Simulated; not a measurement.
Run report: CH₄Si₃, geometry relaxation

System: CH₄Si₃.
Method: RKS PBE-D4/def2-SVP.

Figures and captions count atoms from 1; the log counts them from 0 in places.

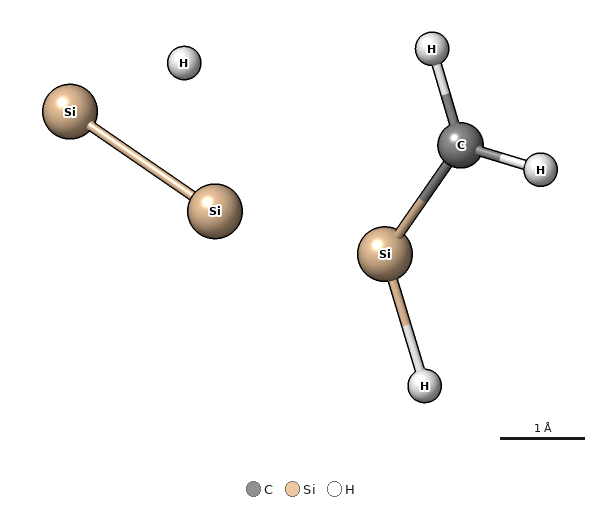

**Figure 1.** The starting structure (ball-and-stick view, seen at an oblique angle). Bond lengths as drawn: C–H 1.21 Å, C–Si 1.91 Å, H–Si 1.66 Å and Si–Si 2.37 Å.

Input
```yaml
crystal:
  periodic: [false, false, false]
  atoms:
    - {symbol: C, position_ang: [-0.348760, 1.717982, -0.842418]}
    - {symbol: Si, position_ang: [0.985107, 0.528281, -0.165027]}
    - {symbol: Si, position_ang: [0.461602, -1.764400, 0.874204]}
    - {symbol: Si, position_ang: [-0.759387, -3.637382, 1.654168]}
    - {symbol: H, position_ang: [-1.532160, 1.452719, -0.818693]}
    - {symbol: H, position_ang: [-0.051174, 2.792370, -1.324746]}
    - {symbol: H, position_ang: [2.600596, 0.903141, -0.203136]}
    - {symbol: H, position_ang: [-1.355824, -1.992711, 0.825649]}
basis:
  gaussian: {orbitals: def2-SVP}
hamiltonian: {xc: pbe, dispersion: d4}
relax: {f_tol: 0.03, max_steps: 250}
```

Launch command:
```bash
dft run in.yaml --threads 2 --pin off --events-out ev --progress --plain --max-ram 4352MiB
```

What the program printed
```
Functional definition: PBE
  name "PBE"
  cite "Perdew, Burke & Ernzerhof, Phys. Rev. Lett. 77, 3865 (1996) doi:10.1103/PhysRevLett.77.3865"
  parent pbe
  parameter kappa = 0.804
  parameter beta = 0.06672455060314922
  exchange = pbe_x(kappa = kappa, mu = beta*pi^2/3)
  correlation = pbe_c(beta = beta)
978 factors; their error is unknown
mean field evaluation 1: about -24696.4204 eV, gradient 6.0e1 eV
mean field evaluation 2: about -24526.0723 eV, gradient 1.5e2 eV
mean field evaluation 4: about -24654.0538 eV, gradient 8.7e1 eV
mean field evaluation 8: about -24707.8357 eV, gradient 4.7e-3 eV
mean field -24707.83571603 eV, -907.9962149914 hartree, gradient 1.5e-5 eV, S^2 0.000000; 1 other end points of the search recorded, 0 dependent functions left out
the calculation of the forces begins
reference -24707.83575329 eV, -907.9962163607 hartree; 26, 26 occupied and 62, 62 virtual orbitals, 978 factors
relax step   1: F+E_penalty+E_count = -24708.06421589 eV  Δ(F+E_penalty+E_count) = +0.000e0 eV  max|allowed force component| = 2.742e0 eV/Å  Δτ_max = 0.0000 Å  (59 SCF iters, accepted)
these checks for a lower state are left out or cut short: starts, cluster_reference, orbital_swaps, neighbouring_geometries, increment
978 factors; their error is unknown
mean field evaluation 16: about -24709.0209 eV, gradient 8.3e0 eV
mean field -24709.09471903 eV, -908.0424824984 hartree, gradient 1.1e-5 eV, S^2 0.000000; 0 other end points of the search recorded, 0 dependent functions left out
the calculation of the forces begins
reference -24709.09475598 eV, -908.0424838563 hartree; 26, 26 occupied and 62, 62 virtual orbitals, 978 factors
relax step   2: F+E_penalty+E_count = -24709.32246551 eV  Δ(F+E_penalty+E_count) = -1.258e0 eV  max|allowed force component| = 1.122e0 eV/Å  Δτ_max = 0.1948 Å  (34 SCF iters, accepted)
these checks for a lower state are left out or cut short: starts, cluster_reference, orbital_swaps, neighbouring_geometries, increment
978 factors; their error is unknown
mean field -24709.42871513 eV, -908.0547566286 hartree, gradient 2.4e-5 eV, S^2 0.000000; 0 other end points of the search recorded, 0 dependent functions left out
the calculation of the forces begins
reference -24709.42875140 eV, -908.0547579615 hartree; 26, 26 occupied and 62, 62 virtual orbitals, 978 factors
relax step   3: F+E_penalty+E_count = -24709.66818431 eV  Δ(F+E_penalty+E_count) = -3.457e-1 eV  max|allowed force component| = 3.305e-1 eV/Å  Δτ_max = 0.1948 Å  (30 SCF iters, accepted)
these checks for a lower state are left out or cut short: starts, cluster_reference, orbital_swaps, neighbouring_geometries, increment
978 factors; their error is unknown
mean field evaluation 32: about -24709.4396 eV, gradient 1.2e-1 eV
mean field -24709.43965363 eV, -908.0551586111 hartree, gradient 1.0e-5 eV, S^2 0.000000; 0 other end points of the search recorded, 0 dependent functions left out
the calculation of the forces begins
reference -24709.43968994 eV, -908.0551599456 hartree; 26, 26 occupied and 62, 62 virtual orbitals, 978 factors
relax step   4: F+E_penalty+E_count = -24709.67882189 eV  Δ(F+E_penalty+E_count) = -1.064e-2 eV  max|allowed force component| = 8.126e-2 eV/Å  Δτ_max = 0.0246 Å  (33 SCF iters, accepted)
these checks for a lower state are left out or cut short: starts, cluster_reference, orbital_swaps, neighbouring_geometries, increment
978 factors; their error is unknown
mean field -24709.44075308 eV, -908.0551990152 hartree, gradient 9.8e-6 eV, S^2 0.000000; 0 other end points of the search recorded, 0 dependent functions left out
the calculation of the forces begins
reference -24709.44078937 eV, -908.0552003489 hartree; 26, 26 occupied and 62, 62 virtual orbitals, 978 factors
relax step   5: F+E_penalty+E_count = -24709.68056876 eV  Δ(F+E_penalty+E_count) = -1.747e-3 eV  max|allowed force component| = 5.685e-2 eV/Å  Δτ_max = 0.0365 Å  (32 SCF iters, accepted)
these checks for a lower state are left out or cut short: starts, cluster_reference, orbital_swaps, neighbouring_geometries, increment
978 factors; their error is unknown
mean field -24709.44057047 eV, -908.0551923046 hartree, gradient 9.9e-6 eV, S^2 0.000000; 0 other end points of the search recorded, 0 dependent functions left out
the calculation of the forces begins
reference -24709.44060673 eV, -908.0551936368 hartree; 26, 26 occupied and 62, 62 virtual orbitals, 978 factors
relax step   6: F+E_penalty+E_count = -24709.68158949 eV  Δ(F+E_penalty+E_count) = -1.021e-3 eV  max|allowed force component| = 2.666e-2 eV/Å  Δτ_max = 0.0559 Å  (32 SCF iters, accepted)
```

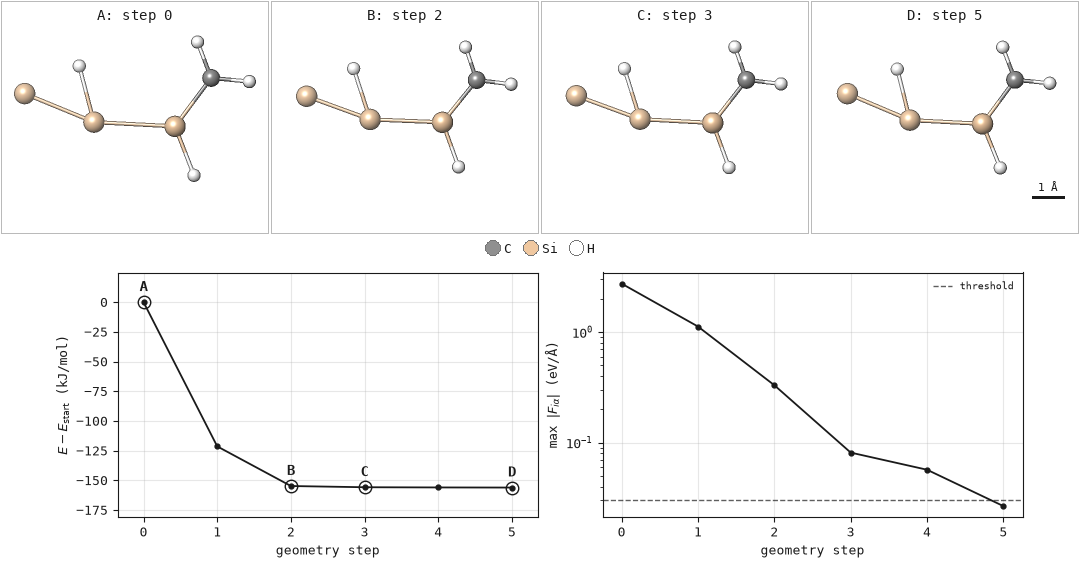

**Figure 2.** Frames of the relaxation (ball-and-stick view, seen on its broad side) above the curves, on which the letters mark them (the first geometry is step 0 here and step 1 in the log).

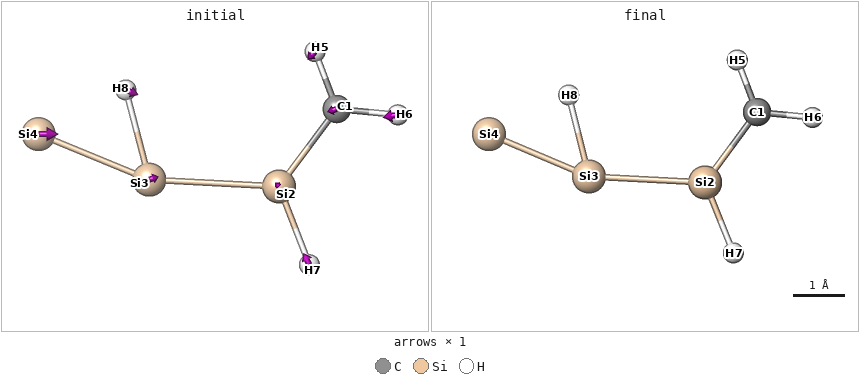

**Figure 3.** Before (left) and after (right) the relaxation, at one scale (ball-and-stick view, seen on its broad side). The pink arrows give the displacements, at true length. Over 5 geometry steps the energy falls by 156.1 kJ/mol. Largest force component: 2.7 eV/Å at the start, 0.027 eV/Å at the end. The atom that moves furthest after the best rigid fit is Si4 (0.40 Å). By element the largest moves are Si 0.40 Å, H 0.31 Å, C 0.20 Å. Among the contacts that change: Si2–Si3 2.571 → 2.302 Å, Si3–Si4 2.368 → 2.147 Å, C1–Si2 1.911 → 1.732 Å, Si3–H8 1.832 → 1.659 Å. (Atoms are counted from 1 in the order of the input.)

```
978 factors; their error is unknown
mean field -24709.44057047 eV, -908.0551923046 hartree, gradient 9.7e-6 eV, S^2 0.000000; 1 other end points of the search recorded, 0 dependent functions left out
the calculation of the forces begins
reference -24709.44060673 eV, -908.0551936368 hartree; 26, 26 occupied and 62, 62 virtual orbitals, 978 factors
Total energy: -24709.68162574 eV, -908.0640509224 hartree
Atom 0 at    -0.319504     1.538250    -0.756015 Å, force     0.001927     0.026659    -0.006067 eV/Å
Atom 1 at     0.895456     0.466841    -0.143701 Å, force    -0.010437     0.002552    -0.002280 eV/Å
Atom 2 at     0.428055    -1.586267     0.787126 Å, force     0.012862    -0.007572     0.004197 eV/Å
Atom 3 at    -0.697111    -3.275098     1.488495 Å, force    -0.003764    -0.002392     0.000854 eV/Å
Atom 4 at    -1.392818     1.296807    -0.732433 Å, force    -0.002303    -0.012053     0.002661 eV/Å
Atom 5 at    -0.046185     2.513101    -1.191777 Å, force     0.000890     0.003221    -0.003830 eV/Å
Atom 6 at     2.351297     0.821667    -0.185994 Å, force    -0.000126    -0.009538     0.003861 eV/Å
Atom 7 at    -1.219190    -1.775300     0.734300 Å, force     0.000952    -0.000877     0.000602 eV/Å
Dipole moment:     0.102802     0.111494    -0.043277 e Å
```

Trajectory as extended XYZ (Å, eV, eV/Å), 6 frames, from step=1 to step=6
```
8
Properties=species:S:1:pos:R:3:forces:R:3 step=1 energy=-24708.06422
C    -0.3488    1.7180   -0.8424    0.4723  -0.3581   0.2108
Si    0.9851    0.5283   -0.1650   -1.1775   1.2063  -0.6715
Si    0.4616   -1.7644    0.8742   -1.4860  -0.4456   0.0821
Si   -0.7594   -3.6374    1.6542    0.9386   2.3703  -1.0393
H    -1.5322    1.4527   -0.8187    2.7421   0.5051  -0.0033
H    -0.0512    2.7924   -1.3247   -0.5773  -2.4505   1.1088
H     2.6006    0.9031   -0.2031   -1.8518  -0.3936   0.0265
H    -1.3558   -1.9927    0.8256    0.9396  -0.4339   0.2859
8
Properties=species:S:1:pos:R:3:forces:R:3 step=2 energy=-24709.32247
C    -0.3094    1.6692   -0.8159    0.4352  -0.6033   0.3230
Si    0.9201    0.4979   -0.1562   -0.9324   0.7930  -0.4551
Si    0.4076   -1.6908    0.8347   -0.4845   0.0854  -0.0824
Si   -0.6984   -3.4681    1.5794    0.5135   0.9393  -0.3997
H    -1.4252    1.4415   -0.8042    1.1221   0.1270   0.0364
H    -0.0359    2.6814   -1.2710   -0.0907  -1.1126   0.5182
H     2.4338    0.8665   -0.2002   -0.8414  -0.2844   0.0620
H    -1.2925   -1.9977    0.8334    0.2782   0.0556  -0.0024
8
Properties=species:S:1:pos:R:3:forces:R:3 step=3 energy=-24709.66818
C    -0.3048    1.5834   -0.7749   -0.2218   0.1427  -0.0864
Si    0.8470    0.4709   -0.1497    0.3305  -0.1115   0.0812
Si    0.4073   -1.5785    0.7815   -0.1053   0.0381  -0.0271
Si   -0.6198   -3.3045    1.5089   -0.0577  -0.2653   0.1204
H    -1.3802    1.3788   -0.7707   -0.2130  -0.0599   0.0099
H    -0.0082    2.5487   -1.2058    0.1069   0.1071  -0.0415
H     2.3127    0.7780   -0.1688    0.0442   0.0053   0.0013
H    -1.2539   -1.8767    0.7796    0.1163   0.1434  -0.0578
8
Properties=species:S:1:pos:R:3:forces:R:3 step=4 energy=-24709.67882
C    -0.3107    1.5776   -0.7725   -0.0813   0.0199  -0.0176
Si    0.8686    0.4743   -0.1495    0.0185  -0.0003   0.0018
Si    0.4000   -1.5787    0.7810   -0.0355  -0.0657   0.0280
Si   -0.6373   -3.3125    1.5111    0.0273  -0.0096   0.0069
H    -1.3898    1.3585   -0.7621    0.0176  -0.0150   0.0092
H    -0.0190    2.5479   -1.2064    0.0336  -0.0072   0.0067
H     2.3348    0.7883   -0.1718   -0.0061   0.0016  -0.0011
H    -1.2466   -1.8555    0.7702    0.0258   0.0763  -0.0339
8
Properties=species:S:1:pos:R:3:forces:R:3 step=5 energy=-24709.68057
C    -0.3155    1.5653   -0.7671   -0.0568   0.0145  -0.0128
Si    0.8735    0.4701   -0.1472    0.0253  -0.0030   0.0040
Si    0.4172   -1.5848    0.7854   -0.0375  -0.0034  -0.0016
Si   -0.6591   -3.2975    1.5022    0.0006  -0.0443   0.0210
H    -1.3932    1.3413   -0.7542    0.0087  -0.0181   0.0097
H    -0.0281    2.5365   -1.2018    0.0290  -0.0037   0.0047
H     2.3369    0.7939   -0.1742    0.0026   0.0118  -0.0054
H    -1.2319   -1.8249    0.7569    0.0282   0.0463  -0.0195
8
Properties=species:S:1:pos:R:3:forces:R:3 step=6 energy=-24709.68159
C    -0.3195    1.5382   -0.7560    0.0019   0.0267  -0.0061
Si    0.8955    0.4668   -0.1437   -0.0104   0.0026  -0.0023
Si    0.4281   -1.5863    0.7871    0.0129  -0.0076   0.0042
Si   -0.6971   -3.2751    1.4885   -0.0038  -0.0024   0.0009
H    -1.3928    1.2968   -0.7324   -0.0023  -0.0121   0.0027
H    -0.0462    2.5131   -1.1918    0.0009   0.0032  -0.0038
H     2.3513    0.8217   -0.1860   -0.0001  -0.0095   0.0039
H    -1.2192   -1.7753    0.7343    0.0010  -0.0009   0.0006
```

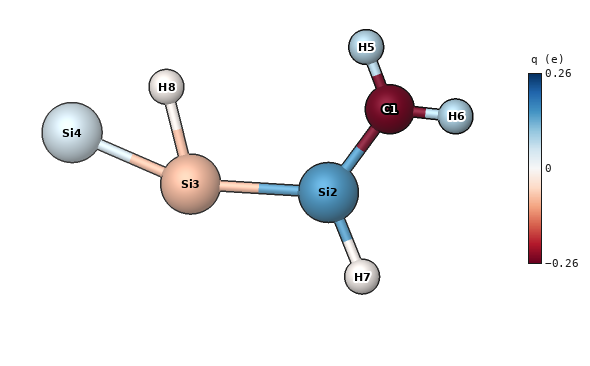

**Figure 4.** Mulliken charges, as the colour of each atom (ball-and-stick view, seen on its broad side; atoms are numbered from 1 in the order of the input). By element: C −0.25, Si −0.09 to +0.15 and H −0.01 to +0.08 e.

Results in brief

```json
{"quantity": "outcome", "value": "converged"}
{"quantity": "total energy", "value": "−24709.6816 eV"}
{"quantity": "mean-field energy", "value": "−24709.4406 eV"}
{"quantity": "dispersion energy", "value": "−0.2410 eV"}
{"quantity": "SCF solution under orbital rotations", "value": "stable"}
{"quantity": "largest force (length of the vector) at the end", "value": "0.027 eV/Å"}
{"quantity": "dipole moment", "value": "0.76 D"}
{"quantity": "hardware", "value": "2 threads of Intel Xeon @ 2.50GHz, 11 GiB of memory available, shared host"}
{"quantity": "wall time", "value": "16 s (CPU time 30 s)"}
{"quantity": "peak memory", "value": "0.15 GiB"}
```
